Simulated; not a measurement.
# TaW4: further runs on a relaxed guess

The task, for TaW4: see whether it has a gap, which orbitals make up the states near it and how charge is shared, tighten the relaxation, test it by its phonons and get its elastic tensor.

Computed with an electronic-structure code (DFT PBE, scalar-relativistic, plane waves, PAW, unless a step's input says otherwise).

2 further runs of the same task are left out: 1 that didn't finish, 1 set aside as unsound or not needed.

## 1. Starting point

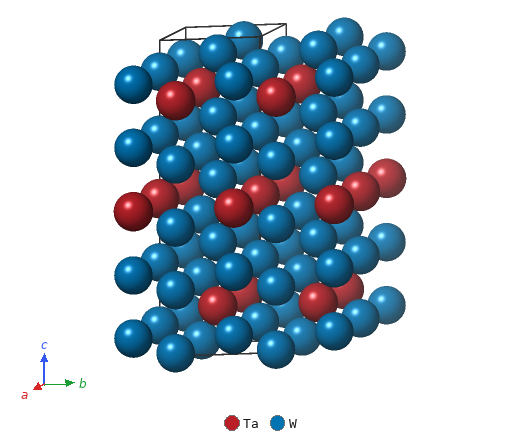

The starting structure, seen slightly off an axis (tantalum red, tungsten blue). 2×2×1 cells are drawn. The cell drawn here is the conventional one.

As a file:

```xyz
5
Lattice="2.2665 1.3085 4.6267 -2.2665 1.3085 4.6267 0.0000 -2.6171 4.6267" Properties=species:S:1:pos:R:3 pbc="T T T"
Ta    0.0000    0.0000    6.9401
W     0.0000    0.0000   12.5078
W     0.0000    0.0000    1.3725
W     0.0000    0.0000    4.1402
W     0.0000    0.0000    9.7401
```

The cell was relaxed beforehand at this level, from a generated guess; it is a trial structure. At a tolerance of 0.05 Å it has space group R-3m (No. 166); it has 16.47 Å³/atom, an uncorrected energy of -0.08 eV/atom over the elements.

## 2. Electronic structure at the relaxed geometry

The input, input.yaml:

```yaml
crystal:
  lattice:
    - [2.2664609338, 1.3085418302, 4.6267435728]
    - [-2.2664609338, 1.3085418302, 4.6267435728]
    - [0.0, -2.6170836604, 4.6267435728]
  atoms:
    - { symbol: Ta, position: [0.5, 0.5, 0.5] }
    - { symbol: W, position: [0.9011205577, 0.9011205577, 0.9011205577] }
    - { symbol: W, position: [0.0988794423, 0.0988794423, 0.0988794423] }
    - { symbol: W, position: [0.2982769969, 0.2982769969, 0.2982769969] }
    - { symbol: W, position: [0.7017230031, 0.7017230031, 0.7017230031] }
basis:
  ecutwfc: 420
kpoints:
  mp_grid: { grid: [12, 12, 12] }
  band_path:
    path:
      - [[0.0, 0.0, 0.0], [0.5, 0.5, 0.5], [0.78000806, 0.21999194, 0.5]]
      - [[0.5, -0.21999194, 0.21999194], [0.5, 0.0, 0.0], [0.0, 0.0, 0.0], [0.35999597, -0.35999597, 0.0]]
      - [[0.64000403, 0.0, 0.35999597], [0.5, 0.0, 0.5], [0.0, 0.0, 0.0]]
    npoints: 14
hamiltonian:
  xc: pbe
scf:
  occupations: { method: gaussian, width: 0.1 }
  n_extra_bands: 12
output:
  forces: true
  stress: true
  eigenvalues: true
  populations: true
  dos: { projected: true, de: 0.02, nscf_kmesh: { grid: [15, 15, 15] } }
  bader: true
  write_density: true
  write_potential: true
  elf: true
  volumetric_format: npy
```

Launch:

```bash
> dft run input.yaml --threads 1 --pin off --max-ram 2560MiB --backend cpu --events-out ev --progress --plain --runs-dir out
```

The program printed:

```text
Warning: RAYON_NUM_THREADS=1 ignored (pool sized by the plan → 1); use --threads N
scf.n_extra_bands = 12 over 35 filled bands (N_el = 69.0): the run solves 47 bands
Engine: dft, x86_64-unknown-linux-gnu
Pseudopotentials: kind: paw
Pseudopotential: Ta, paw, valence charge 13, recommended cutoff 420 eV (normal), Ta.paw
Pseudopotential: W, paw, valence charge 14, recommended cutoff 420 eV (normal), W.paw
Functional definition: PBE
  parameter kappa = 0.804
  parameter beta = 0.06672455060314922
  exchange = pbe_x(kappa = kappa, mu = beta*pi^2/3)
  correlation = pbe_c(beta = beta)
Crystal: 5 atoms, lattice volume = 82.331 Å³
Basis set: ecut = 420 eV, 1605 PW (Γ), exchange–correlation on 72×72×72 points (8 copies of the dense FFT grid, shifted against one another)
Bands: 47, of which v1, the nominal top of the filled ones, is band 35 counted from 1 (34 counted from 0)
Symmetry: 12 space group operations
Space group: R-3m (ITA 166), of the structure as read, at distance tolerance 4.4e-5 Å
k-points: 189 of 1728
Non-local potential: Ta, projectors of the file, l = 0: 3, l = 1: 2, l = 2: 2, l = 3: 1
Non-local potential: W, projectors of the file, l = 0: 3, l = 1: 2, l = 2: 2, l = 3: 1
PAW form: soft (Blöchl's): semilocal exchange-correlation on the pseudo side does not see the compensation charge
PAW one-centre angular grid: Ta, 590 points (default); XC on 64 Gauss nodes
PAW one-centre angular grid: W, 590 points (default); XC on 64 Gauss nodes
Initial density: superposition of atomic densities (neutral atoms: chi_scale 0, normalization atom), corrected by the library's trained network
Initial wavefunctions: pseudopotential atomic-orbital guess
Functional: x = pbe(κ = 0.804, μ = 0.2195149727645171), c = pbe(β = 0.06672455060314922)
SCF iter   1: F=—  HF=-51471.937737 eV  |F-HF|=—  |Δ(HF+E_count)|=         —  Δρ=2.47e-3  dr2=6.23e-3  ethr=1.77e-3  ⟨swp⟩=5.1  Hψ=34412  notcnv=0  defer=34
preconditioner: auto → Kerker (q_TF=auto, 2.649 Å⁻¹)  [metal: Δε(μ)=0.006 eV  Ē_g=5.911 eV  σ=0.100 eV  W_gap=0.03  n_scr=20 (ndim 8)  ℏωp=22.0 eV  f_vac=0.000  D(μ)=1.83/eV (n_scr^D=14)]
SCF iter   2: F=—  HF=-51471.937108 eV  |F-HF|=—  |Δ(HF+E_count)|=   6.29e-4  Δρ=1.45e-3  dr2=2.21e-3  ethr=9.03e-6  ⟨swp⟩=1.1  Hψ=10449  notcnv=0  defer=40
SCF iter   3: F=—  HF=-51471.936843 eV  |F-HF|=—  |Δ(HF+E_count)|=   2.65e-4  Δρ=1.39e-4  dr2=1.27e-5  ethr=3.20e-6  ⟨swp⟩=2.0  Hψ=10493  notcnv=0  defer=40
SCF iter   4: F=—  HF=-51471.936844 eV  |F-HF|=—  |Δ(HF+E_count)|=   1.29e-6  Δρ=2.45e-5  dr2=7.56e-7  ethr=1.84e-8  ⟨swp⟩=2.3  Hψ=13617  notcnv=0  defer=40
iter 5 did not close the SCF: its close was put off for the readings that it lacked (scf_convergence_deferred on its scf_iter line)
SCF iter   5: F=-51471.936844 eV  HF=-51471.936844 eV  |F-HF|=2.53e-8  |Δ(HF+E_count)|=   1.11e-7  Δρ=6.52e-6  dr2=4.41e-8  ethr=1.10e-9  ⟨swp⟩=2.0  Hψ=10406  notcnv=0  defer=40
SCF iter   6: F=-51471.936844 eV  HF=-51471.936844 eV  |F-HF|=1.24e-10  |Δ(HF+E_count)|=   7.03e-9  Δρ=1.08e-6  dr2=6.34e-10  ethr=6.39e-11  ⟨swp⟩=10.0  Hψ=53521  notcnv=0
SCF 1 converged in 6 iterations: F = -51471.936844 eV  dr2 = 6.34e-10
NSCF: frozen V_eff on 101 k-points
NSCF: frozen V_eff on 344 k-points
SCF converged after 6 iterations
Free energy (F): -51471.936844 eV
Harris-Foulkes:  -51471.936844 eV  (|F-HF|=1.24e-10)
Internal energy: -51471.927754 eV  (E = F + TS)
E sigma→0 (E₀):  -51471.932299 eV
Entropy (-TS):   -0.009090 eV (-1.818 meV/atom)
Fermi energy:    21.311501 eV
--- Per-component energies (eV) ---
  E_band       = -454.935170
  E_kinetic    = 2163.670067
  E_local      = -3003.956402  (includes V_loc(G=0)·N_el)
  E_nonlocal   = 16.720809
  E_hartree    = 1070.079841
  E_xc         = -1285.780587
  E_vxc        = -1158.649131  (∫ρ·V_xc dr)
  E_paw        = -42646.516599  (= ΣΔE_a)
  E_vpaw       = -612.880193  (= ΣTr[D̂ρ^β])
  E_aug_tail   = -0.000092  (compensation charges beyond the density's cutoff)
  E_ewald      = -7786.144790
  E_smearing   = -0.009090  (= −TS)
  E_closure    = 0.000000  (closes the sum)
  Σ components = -51471.936844   (vs F -51471.936844, Δ=0.00e0)
--- Forces (eV/Å), atoms counted from 1 ---
  atom   1  Ta     0.00000000     0.00000000     0.00000000
  atom   2  W     -0.00000000     0.00000000     0.00031024
  atom   3  W      0.00000000    -0.00000000    -0.00031024
  atom   4  W     -0.00000000     0.00000000    -0.00076813
  atom   5  W      0.00000000    -0.00000000     0.00076813
  max |Σ_I F_I| component: 4.63e-18 eV/Å
--- Stress (GPa, compression-positive) ---
        0.007658      -0.000000      -0.000000
       -0.000000       0.007658       0.000000
       -0.000000       0.000000      -0.023148
  P = ⅓ Tr σ = -0.0026 GPa (-0.026 kbar)
--- Band table (eV; the first three rows and the last of 189) ---
  k-point 0: bands = ["-52.5023", "-52.4149", "-52.3263", "-52.3044", "-46.0210", "-17.0374", "-17.0222", "-17.0222", "-16.8336", "-16.8097", "-16.8097", "-16.5412", "-16.5017", "-16.5017", "-16.2968", "-16.2968", "-16.2354", "-12.5792", "-12.5792", "-12.5722", "12.2698", "17.6612", "17.6612", "17.8488", "17.8488", "18.4982", "18.4982", "18.5244", "18.5244", "18.6514", "18.8433", "19.6523", "19.8280", "20.6613", "20.6613", "20.8114", "23.9001", "23.9001", "24.4886", "24.4886", "24.7010", "24.7010", "25.0959", "25.0959", "25.4984", "25.4984", "29.6274"]
  k-point 1: bands = ["-52.5004", "-52.4157", "-52.3269", "-52.3049", "-46.0210", "-17.0527", "-17.0326", "-17.0208", "-16.8436", "-16.8038", "-16.7811", "-16.5424", "-16.5029", "-16.4919", "-16.3076", "-16.2915", "-16.2376", "-12.5806", "-12.5782", "-12.5717", "12.3877", "17.4170", "17.7132", "17.9006", "17.9377", "17.9545", "18.0734", "18.4043", "18.6661", "19.1910", "19.3092", "19.5866", "20.1327", "20.6406", "20.7475", "20.8236", "23.7522", "23.8913", "23.9761", "24.0464", "24.4994", "24.5206", "25.1663", "25.3434", "25.5341", "25.8955", "29.4722"]
  k-point 2: bands = ["-52.4948", "-52.4180", "-52.3287", "-52.3064", "-46.0212", "-17.0911", "-17.0562", "-17.0040", "-16.8643", "-16.7960", "-16.7208", "-16.5447", "-16.4992", "-16.4711", "-16.3370", "-16.2801", "-16.2436", "-12.5851", "-12.5754", "-12.5695", "12.7332", "17.1446", "17.2598", "17.7035", "17.8239", "17.8668", "18.0511", "18.3489", "18.8503", "19.4990", "19.7864", "20.0101", "20.4177", "20.5787", "20.9761", "21.0422", "22.8039", "23.3315", "23.3885", "24.0199", "24.4081", "24.4553", "24.9463", "25.2744", "25.4537", "26.7766", "29.1187"]
  k-point 188: bands = ["-52.4873", "-52.4307", "-52.3306", "-52.2994", "-46.0212", "-16.9757", "-16.9757", "-16.9160", "-16.8877", "-16.8877", "-16.7669", "-16.5958", "-16.5002", "-16.5002", "-16.3625", "-16.2669", "-16.2669", "-12.5984", "-12.5751", "-12.5751", "14.6126", "14.7732", "16.1408", "16.1408", "17.6753", "17.8078", "19.1483", "19.1483", "19.2032", "19.2032", "19.3047", "19.3047", "19.6698", "19.6698", "23.5650", "23.5754", "23.5754", "24.0430", "24.0430", "24.0817", "24.4993", "24.4993", "25.3854", "25.3854", "26.9176", "26.9176", "26.9213"]
--- Löwdin populations: 5 sites ---
  site symbol       q [e]
     0     Ta     12.9319
     1      W     13.8800
     2      W     13.8800
     3      W     13.8288
     4      W     13.8288
  spilling = 0.009428 (of n_electrons = 69.000000)
--- Bader charges: 5 sites ---
  site symbol  charge [e]  shift [e]
     0     Ta      0.7206     0.0001
     1      W     -0.2263     0.0001
     2      W     -0.2263     0.0001
     3      W     -0.1339     0.0000
     4      W     -0.1340     0.0000
  estimated error of the sums over rays = 6.4e-4 e
```

Run time: 2.9 min. Hardware: 1 thread of Intel Xeon Platinum 8259CL at 2.50GHz (Skylake/Cascade Lake), shared host; peak memory 1.1 GiB.

By site:

```csv
atom,Löwdin electrons,Bader charge (e),Bader volume (Å³)
Ta1,12.93,+0.72,14.4
W2,13.88,-0.23,17.1
W3,13.88,-0.23,17.1
W4,13.83,-0.13,16.9
W5,13.83,-0.13,16.9
```

The Löwdin counts miss 0.65 of the 69 electrons, which the atomic orbitals do not span, so they are no charges.

From bands.tsv, the levels nearest the Fermi level at the path's corners, in eV from the Fermi level:

```
point  band 32  band 33  band 34  band 35  band 36  band 37  band 38  band 39
    Γ    -1.66    -1.48    -0.65    -0.65    -0.50     2.59     2.59     3.18
    T    -2.01    -1.64    -1.64     2.25     2.26     2.26     2.73     2.73
   H2    -1.44    -1.21    -1.09    -0.74     0.49     1.18     1.22     2.39
   H0    -1.44    -1.21    -1.09    -0.74     0.49     1.18     1.22     2.39
    L    -1.58    -1.45    -0.96     0.50     0.66     0.99     2.04     2.18
    Γ    -1.66    -1.48    -0.65    -0.65    -0.50     2.59     2.59     3.18
   S0    -1.66    -1.33    -1.33    -0.68     0.80     1.11     1.44     1.61
   S2    -1.66    -1.33    -1.33    -0.68     0.80     1.11     1.44     1.61
    F    -2.07    -0.75    -0.25     0.88     1.08     1.22     2.33     2.47
    Γ    -1.66    -1.48    -0.65    -0.65    -0.50     2.59     2.59     3.18
```

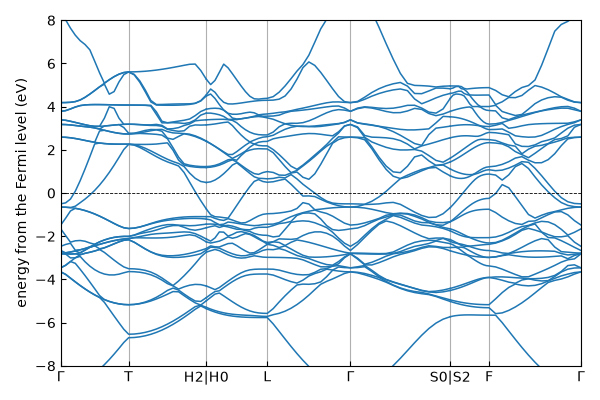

Bands along the path. Deeper bands lie below the window drawn.

States per cell in windows of 1 eV, from dos.tsv and pdos.tsv (zero at the Fermi level):

| from | to | total | Ta 5d | W 6s | W 5d |
| --- | --- | --- | --- | --- | --- |
| -8 | -7 | 0.44 | 0.00 | 0.32 | 0.02 |
| -7 | -6 | 0.79 | 0.03 | 0.51 | 0.10 |
| -6 | -5 | 2.52 | 0.28 | 0.82 | 1.17 |
| -5 | -4 | 4.71 | 0.62 | 0.64 | 3.17 |
| -4 | -3 | 2.94 | 0.41 | 0.15 | 2.27 |
| -3 | -2 | 7.51 | 1.03 | 0.10 | 6.19 |
| -2 | -1 | 6.99 | 1.07 | 0.41 | 5.04 |
| -1 | 0 | 2.90 | 0.56 | 0.20 | 1.80 |
| 0 | 1 | 2.40 | 0.42 | 0.08 | 1.67 |
| 1 | 2 | 4.29 | 0.68 | 0.08 | 3.41 |
| 2 | 3 | 5.67 | 0.75 | 0.07 | 4.72 |
| 3 | 4 | 6.72 | 1.23 | 0.29 | 4.96 |

The solved bands begin to run out at 4.3 eV, so nothing above is shown.

A further 40 or so states lie below the table's range.

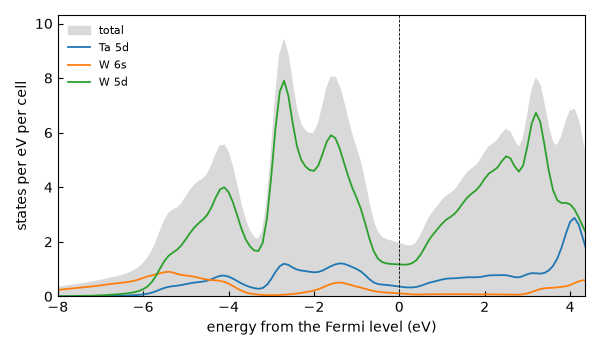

Total and projected density of states, smoothed over about 0.40 eV.

The maps below are laid out on this run's own conventional cell (a, b, c = 4.533, 4.533, 13.880 Å).

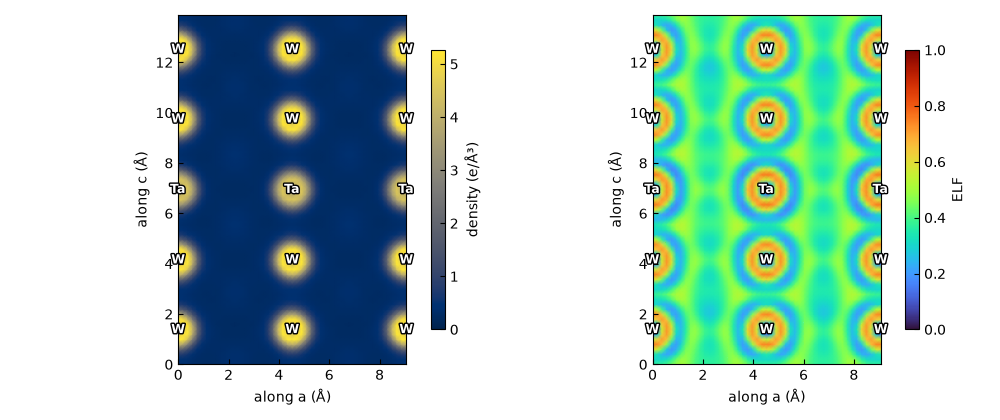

Density (left) and ELF (right) in a lattice plane of the grid's cell (edges 4.53 and 13.88 Å, at 0.000 of the third edge), which holds Ta and W. Only atoms in the plane are labelled. Both are smooth fields of the valence electrons: close to the nuclei they are not physical.

Maxima of ELF outside the ion cores: 0.53 between the atoms, 1.8 Å from W.

## 3. The same system, input altered

The input, input.yaml:

```yaml
crystal:
  lattice:
    - [2.2664609338, 1.3085418302, 4.6267435728]
    - [-2.2664609338, 1.3085418302, 4.6267435728]
    - [0.0, -2.6170836604, 4.6267435728]
  atoms:
    - { symbol: Ta, position: [0.5, 0.5, 0.5] }
    - { symbol: W, position: [0.9011205577, 0.9011205577, 0.9011205577] }
    - { symbol: W, position: [0.0988794423, 0.0988794423, 0.0988794423] }
    - { symbol: W, position: [0.2982769969, 0.2982769969, 0.2982769969] }
    - { symbol: W, position: [0.7017230031, 0.7017230031, 0.7017230031] }
basis:
  ecutwfc: 420
kpoints:
  mp_grid: { grid: [12, 12, 12] }
hamiltonian:
  xc: pbe
  hubbard: { sites: [{ species: W, l: d, u_eff: -5.0 }] }
scf:
  occupations: { method: gaussian, width: 0.1 }
  max_iter: 60
output:
  forces: true
  eigenvalues: true
  stress: true
```

Launch:

```bash
> dft run input.yaml --threads 1 --pin off --max-ram 2560MiB --backend cpu --events-out ev --progress --plain --runs-dir out
```

The program printed, shortened:

```text
Warning: RAYON_NUM_THREADS=1 ignored (pool sized by the plan → 1); use --threads N
Ta: projections on atomic orbitals take those of the free atom [Kr 4d10 4f14] 5s2 5p6 5d3 6s2, of charge +0.00 (hamiltonian.pseudopotentials.projection_atoms); the dataset's partial waves leave at most 6.0e-5 of an orbital's norm unspanned inside its sphere
[...]
  atom   2  W     -0.00000000     0.00000000    -0.10036172
  atom   3  W      0.00000000    -0.00000000     0.10036172
  atom   4  W     -0.00000000     0.00000000     0.17947486
  atom   5  W      0.00000000     0.00000000    -0.17947486
[...]
--- Stress (GPa, compression-positive) ---
       -0.670406      -0.000000      -0.000000
       -0.000000      -0.670406       0.000000
       -0.000000       0.000000      -0.947045
  P = ⅓ Tr σ = -0.7626 GPa (-7.626 kbar)
--- Band table (eV; the first three rows and the last of 189) ---
[...]
Occupation matrices written to <dir>
```

Run time: 61 s. Hardware: 1 thread of Intel Xeon Platinum 8259CL at 2.50GHz (Skylake/Cascade Lake), shared host; peak memory 1.2 GiB.

## 4. A look at that input

The program finished normally. Convergence says nothing about whether the input makes sense.

Look at the input: hamiltonian.hubbard.sites is [{species: W, l: d, u_eff: -5.0}]. A U of this value distorts the shell's occupations and the levels near the Fermi energy.

To undo it: delete hamiltonian.hubbard.sites.

| run | ending | energy change | pressure (GPa) | gap (eV) | force (eV/Å) | cycles | time |
| --- | --- | --- | --- | --- | --- | --- | --- |
| step 2 | converged | 0 | 0.0 | 0.00 | 0.00 | 6 | 2.9 min |
| altered | converged | -4.94 eV/atom (U changed: no physical gain or loss) | -0.8 | 0.00 | 0.18 | 10 | 61 s |

Changing the Hubbard U moves the energy by -4.94 eV/atom, and the pressure goes from 0.0 to -0.8 GPa and the largest force goes from 0.00 to 0.18 eV/Å. The U term adds an energy of its own, so the shift says nothing about which run is better.

(Continued in part 2 of 3.)
